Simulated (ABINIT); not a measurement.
# Excitons of Li2O (Fm-3m) on ever denser meshes, part 3 of 3

Aim: follow the lowest exciton of Li2O (Fm-3m) as the mesh is refined.

ABINIT 10.8.3; LDA and many-body steps on it, plane waves. Known limits of the many-body steps: not at the basis limit; bindings not settled in the k mesh.

So far. Step 11 (k mesh (10×10×10)): The lowest state lies at 6.981 eV, 0.851 eV under the direct gap. Step 12 (Empty states on the mesh, 12×12×12 mesh, 18 bands): On this mesh the gap is 4.840 eV.

**13. k mesh (12×12×12)**

This step: Bethe-Salpeter equation on LDA with a scissors shift, plane waves, norm-conserving pseudopotentials.

run.abi

```
acell 3*1.0 Angstrom
rprim 
  -0.000000000000 2.305000000000 2.305000000000
  2.305000000000 0.000000000000 2.305000000000
  2.305000000000 2.305000000000 -0.000000000000
ntypat 2
znucl 3 8
natom 3
typat 1 1 2
xred 
  0.250000000000 0.250000000000 0.250000000000
  0.750000000000 0.750000000000 0.750000000000
  0.000000000000 0.000000000000 0.000000000000
pp_dirpath "pseudos"
pseudos "Li.upf, O.upf"
ecut 36
ngkpt 12 12 12
nshiftk 1
shiftk 0 0 0
kptopt 1
chksymbreak 0
istwfk *1
occopt 1
irdwfk 1
optdriver 99
bs_calctype 1
mbpt_sciss 2.525 eV
bs_loband 4
nband 7
bs_exchange_term 1
bs_coulomb_term 21
bs_coupling 0
bs_algorithm 1
bs_freq_mesh 0 11 0.1 eV
zcut 0.1 eV
ecuteps 3
ecutwfn 18
inclvkb 2
mdf_epsinf 2.91
irdden 1
indata_prefix "in"
outdata_prefix "out"
tmpdata_prefix "tmp"
```

Started as:

```bash
> OMP_NUM_THREADS=1 mpirun -n 4 abinit run.abi > log
```

Numbers of over 12 decimals in the logs are rounded to 6 here.

Output:

```text
.Version 10.8.3 of ABINIT. v10.8.2 released Aug 2026.

 Symmetries : space group Fm -3 m (#225); Bravais cF (face-center cubic)
[... echo of the input left out ...]
== DATASET  1 ==================================================================
-   mpi_nproc: 4, omp_nthreads: 1 (-1 if OMP is not activated)

--- !DatasetInfo
iteration_state: {dtset: 1, }
dimensions: {natom: 3, nkpt: 72, mband: 7, nsppol: 1, nspinor: 1, nspden: 1, mpw: 620, }
cutoff_energies: {ecut:  18.0, pawecutdg:  -1.0, }
[...]
Writing KS-RPA macroscopic dielectric function without local fields to file: out_RPA_NLF_MDF
 Writing GW-RPA macroscopic dielectric function without local fields to file: out_GW_NLF_MDF
 Writing EXC Macroscopic dielectric function to file: out_EXC_MDF

== END DATASET(S) ==============================================================
================================================================================

 -outvars: echo values of variables after computation  --------
           etotal      0.0000000000E+00
            nband           7
             nkpt          72
          spgroup         225
 [... the other variables as echoed above ...]

 Calculation completed.
```

Wall time 15 min (4 MPI ranks of Arm Neoverse V1, shared host); peak memory 0.9 GiB.

This step gave:

| Quantity | Value |
| --- | --- |
| direct gap of the transition levels | 7.832 eV |
| transitions in the window | 5184 |
| first strong exciton (over a fiftieth of the strongest listed) | 6.988 eV |
| lowest state | 6.988 eV |
| binding of the lowest state below the direct gap | 0.8437 eV |
| Coulomb term of one mesh cell | 0.4026 eV |

The lowest state lies at 6.988 eV, 0.844 eV under the direct gap.

The ε₂ has structure finer than the step of the table below, so its rows give means over 0.5 eV, whole bins alone (the curve runs from 0 to 10.9 eV). Peaks (eV: height): BSE 7.00: 9.37, 8.20: 5.34, 9.90: 3.19; no electron-hole interaction 9.30: 5.21, 9.80: 4.98, 10.70: 4.22; Kohn-Sham, no shift 6.80: 5.16, 7.30: 4.99, 8.20: 4.22.

Mean over the three Cartesian directions of q; broadening 0.1 eV; transition window only. Limits: finite bands, cutoff and mesh. Table of ε₂ by photon energy; means over each step:

```csv
photon energy (eV),BSE,no electron-hole interaction,"Kohn-Sham, no shift"
0.5,0.00141,8.0e-4,0.00201
1.0,0.00291,0.00164,0.00416
1.5,0.00457,0.00254,0.00655
2.0,0.00647,0.00351,0.00943
2.5,0.00877,0.00464,0.0131
3.0,0.0117,0.00592,0.0180
3.5,0.0156,0.00748,0.0250
4.0,0.0211,0.00943,0.0363
4.5,0.0294,0.0119,0.0573
5.0,0.0435,0.0151,0.124
5.5,0.0713,0.0197,0.574
6.0,0.145,0.0264,1.23
6.5,0.601,0.0371,3.12
7.0,4.56,0.0572,4.53
7.5,1.84,0.118,4.25
8.0,3.64,0.543,3.94
8.5,2.85,1.19,3.71
9.0,2.41,2.96,1.90
9.5,2.56,4.53,0.506
10.0,2.71,4.29,0.179
10.5,1.85,3.95,0.100
```

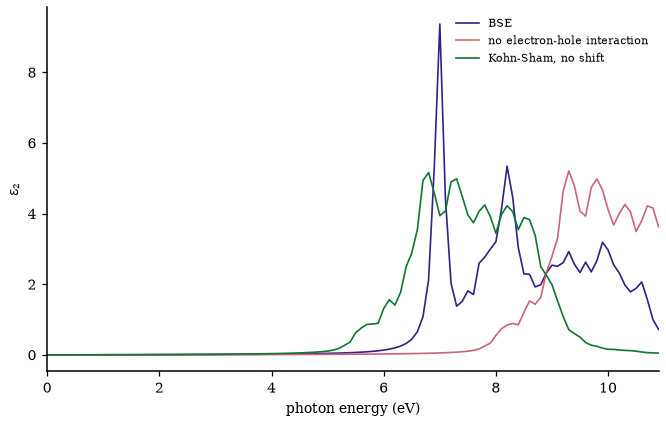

ε₂ against photon energy.

The window of bands is narrower than in the first exciton run, so this row is not like for like with it.

**14. Triplet (no exchange term)**

Changes to run.abi since step 13:

```diff
@@ -16,3 +16,3 @@
 ecut 36
-ngkpt 12 12 12
+ngkpt 6 6 6
 nshiftk 1
@@ -28,5 +28,5 @@
 bs_loband 4
-nband 7
-bs_exchange_term 1
-bs_coulomb_term 21
+nband 8
+bs_exchange_term 0
+bs_coulomb_term 11
 bs_coupling 0
@@ -38,4 +38,3 @@
 inclvkb 2
-mdf_epsinf 2.91
-irdden 1
+irdscr 1
 indata_prefix "in"
```

Output:

```text
.Version 10.8.3 of ABINIT. v10.8.2 released Aug 2026.

 Symmetries : space group Fm -3 m (#225); Bravais cF (face-center cubic)
[... echo of the input left out ...]
== DATASET  1 ==================================================================
-   mpi_nproc: 4, omp_nthreads: 1 (-1 if OMP is not activated)

--- !DatasetInfo
iteration_state: {dtset: 1, }
dimensions: {natom: 3, nkpt: 16, mband: 8, nsppol: 1, nspinor: 1, nspden: 1, mpw: 620, }
cutoff_energies: {ecut:  18.0, pawecutdg:  -1.0, }
[...]
Writing KS-RPA macroscopic dielectric function without local fields to file: out_RPA_NLF_MDF
 Writing GW-RPA macroscopic dielectric function without local fields to file: out_GW_NLF_MDF
 Writing EXC Macroscopic dielectric function to file: out_EXC_MDF

== END DATASET(S) ==============================================================
================================================================================

 -outvars: echo values of variables after computation  --------
           etotal      0.0000000000E+00
            nband           8
             nkpt          16
          spgroup         225
 [... the other variables as echoed above ...]

 Calculation completed.
```

Run time: 33 s. Hardware: 4 MPI ranks; peak memory 0.3 GiB.

The lowest triplet lies at 6.683 eV; without spin-orbit coupling triplets are dark, so no spectrum is read.

**15. First band above the last**

Changes to run.abi since step 14:

```diff
@@ -27,5 +27,5 @@
 mbpt_sciss 2.525 eV
-bs_loband 4
-nband 8
-bs_exchange_term 0
+bs_loband 9
+nband 7
+bs_exchange_term 1
 bs_coulomb_term 11
@@ -34,3 +34,3 @@
 bs_freq_mesh 0 11 0.1 eV
-zcut 0.1 eV
+zcut 0.15 eV
 ecuteps 3
```

Output:

```text
.Version 10.8.3 of ABINIT. v10.8.2 released Aug 2026.

 Symmetries : space group Fm -3 m (#225); Bravais cF (face-center cubic)
================================================================================
 Values of the parameters that define the memory need of the present run
     intxc =       0    ionmov =       0      iscf =       7    lmnmax =       5
     lnmax =       5     mgfft =      24  mpssoang =       3    mqgrid =    3001
     natom =       3  nloc_mem =       1    nspden =       1   nspinor =       1
    nsppol =       1      nsym =      48    n1xccc =    2501    ntypat =       2
    occopt =       1   xclevel =       1
-    mband =           7        mffmem =           1         mkmem =           4
       mpw =         620          nfft =       13824          nkpt =          16
================================================================================
  Rough estimation (10% accuracy) of disk space for files :
================================================================================

--------------------------------------------------------------------------------
------------- Echo of variables that govern the present computation ------------
--------------------------------------------------------------------------------
 -outvars: echo values of preprocessed input variables --------
            acell      1.8897261259E+00  1.8897261259E+00  1.8897261259E+00 Bohr

     bs_algorithm           1
     bs_freq_mesh      0.00000000E+00  4.04242544E-01  3.67493222E-03 Hartree
        bs_loband           9
      chksymbreak           0
             ecut      1.80000000E+01 Hartree
          ecuteps      3.00000000E+00 Hartree
          ecutwfn      1.80000000E+01 Hartree
-          fftalg         312
           irdscr           1
[...]
Together with 48 symmetry operations and time-reversal symmetry
 yields   216 points in the full Brillouin Zone.

 vcoul_init : cutoff-mode = AUXILIARY_FUNCTION
 q-points for optical limit:   1
     1)      0.000010    0.000020    0.000030
 setmesh: FFT mesh size selected  =    18x   18x   18
          total number of points  =         5832

 ==== Fundamental parameters for the solution of the Bethe-Salpeter equation: ====
 Algorithm: Direct diagonalization.
 Dimension of the v, W matrices,  npweps  = 51
 Cutoff for the wavefunctions,    npwwfn  = 609
 Number of k-points in the IBZ,   nkibz   = 16
 Highest empty band included,     nband   = 7
 === Spin UP ===
 Number of resonant transitions          0
 Lowest occupied state                   9
 Highest occupied state                  6
 Lowest unoccupied state                 7
 Highest unoccupied state                7
 Minimum frequency [eV]           Emin    =   0.00
 Maximum frequency [eV]           Emax    =  11.00
 Frequency step [eV]              dE      =   0.10
 Lorentzian broadening [eV]       eta     =   0.15
 RPA L0 with KS energies and KS wavefunctions
 Scissors operator energy [eV] =          2.52
 Local fields effects (v term) included
 Excitonic effects (W term) included
 Full W_GG' included
 W is read from an external SCR file
 Resonant-only calculation (Hermitian case)

 Calculating epsilon_Macro(q-->0,w), along the following directions:
 q = (  0.800496  0.000000  0.000000) [r.l.u.]
 q = (  0.000000  0.800496  0.000000) [r.l.u.]
 q = (  0.000000  0.000000  0.800496) [r.l.u.]
 q = (  0.000000  0.693250  0.693250) [r.l.u.]
 q = (  0.693250  0.000000  0.693250) [r.l.u.]
 q = (  0.693250  0.693250  0.000000) [r.l.u.]
 Number of electrons calculated from density =   11.9846; Expected =   12.0000
 average of density, n =  0.072508
 r_s =    1.4877
 omega_plasma =   25.9745 [eV]

. Writing resonant excitonic Hamiltonian on file out_BSR; file size=   0.00 [Gb].

--- !ERROR
message: |
    Wrong number of transitions: my_hsize= 0

--- !ERROR
message: |
    Wrong number of transitions: my_hsize= 0

--- from the log ---
Wrong number of transitions: my_hsize= 0
```

Wall time 1.6 s (4 MPI ranks); peak memory 0.08 GiB.

The run stopped with an error after 1.6 s.

The program's words: Wrong number of transitions: my_hsize= 0

The fault put into this input: a window without a filled band.

**16. The runs together**

Times are wall times on 4 MPI ranks of Arm Neoverse V1, shared host, good to a factor of about two.

```csv
run,mesh,transitions,broadening (eV),direct gap (eV),lowest state (eV),binding (eV),mesh cell's term (eV),tallest peak (eV),height,time
excitons,6×6×6,1296,0.1,7.832,6.769,1.063,0.845,6.80,8.43,33 s
model screening,6×6×6,648,0.1,7.832,6.857,0.975,0.805,7.40,7.14,8.8 s
k mesh (8×8×8),8×8×8,1536,0.1,7.832,6.956,0.876,0.604,7.00,7.29,49 s
k mesh (10×10×10),10×10×10,3000,0.1,7.832,6.981,0.851,0.483,7.00,9.03,3.9 min
k mesh (12×12×12),12×12×12,5184,0.1,7.832,6.988,0.844,0.403,7.00,9.37,15 min
triplet (no exchange term),6×6×6,1296,0.1,7.832,6.683,1.149,0.845,-,-,33 s
```

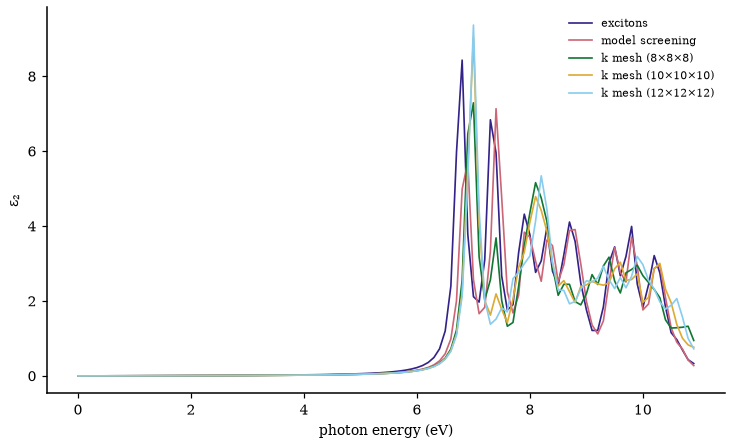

The spectra of the runs.

**17. What came out**

```
excitons                   : lowest state 6.769 eV (not settled in the k mesh)
model screening            : lowest state 6.857 eV (not settled in the k mesh)
k mesh (8×8×8)             : lowest state 6.956 eV (not settled in the k mesh)
k mesh (10×10×10)          : lowest state 6.981 eV (not settled in the k mesh)
k mesh (12×12×12)          : lowest state 6.988 eV
triplet (no exchange term) : lowest state 6.683 eV (not settled in the k mesh)
```

What this shows: On the 6×6×6 mesh the lowest exciton lies at 6.769 eV, 1.063 eV below the direct gap; one cell of the mesh carries a screened Coulomb term of 0.84 eV, so this binding is not shown settled. Between the two densest meshes the binding falls by 0.09 of the fall in the mesh cell's term (the screened Coulomb energy of a charge repeated on the supercell that the mesh stands for), so it has nearly stopped following the mesh. Model screening, against «excitons (6×6×6)»: the lowest state moves by +0.088 eV (keys changed: nband, bs_coulomb_term, irdscr, mdf_epsinf and irdden). k mesh (8×8×8), against «model screening (6×6×6)»: the lowest state moves by +0.099 eV (keys changed: ngkpt). k mesh (10×10×10), against «k mesh (8×8×8)»: the lowest state moves by +0.025 eV (keys changed: ngkpt). k mesh (12×12×12), against «k mesh (10×10×10)»: the lowest state moves by +0.007 eV (keys changed: ngkpt). Triplet (no exchange term), against «excitons (6×6×6)»: the lowest state moves by −0.085 eV (keys changed: bs_exchange_term). Triplets are dark. A rigid shift treats all transitions alike. In the G0W0 table the openings from the upper filled bands to the empty bands at the same k run from +2.52 to +3.55 eV (median +3.22), where the shift is +2.52 eV, so peaks stand off by such differences. Lines within a few meV of each other can be one level split by numerical noise, or distinct levels. Screening is static and electronic alone, and only transitions inside the band window count.

[Paths, hosts, dates, memory and timing lines, banners, echoed tables and standing remarks are left out of the program output.]

[Logs are printed without paths, hosts, clocks, repeated set-up lines and the standing remarks that a program may print on its own settings, such as how far it seeks lower states.]

[Runs of the session that timed out or met a known fault of the program may be left out.]

[Hosts, paths, dates, database ids (printed as entryN), source tags and the programs' standing remarks are cut or masked in the printed files.]

[G0W0 gaps are taken among the corrected bands and points alone; a level outside them can change the order at an edge.]

[Where the unnamed code stands beside ABINIT at settings called matched, ABINIT's density can come from a denser mesh and the files from another edition; pairs whose starting gaps differed by over 0.03 eV were left out, so agreement reads better than it is.]
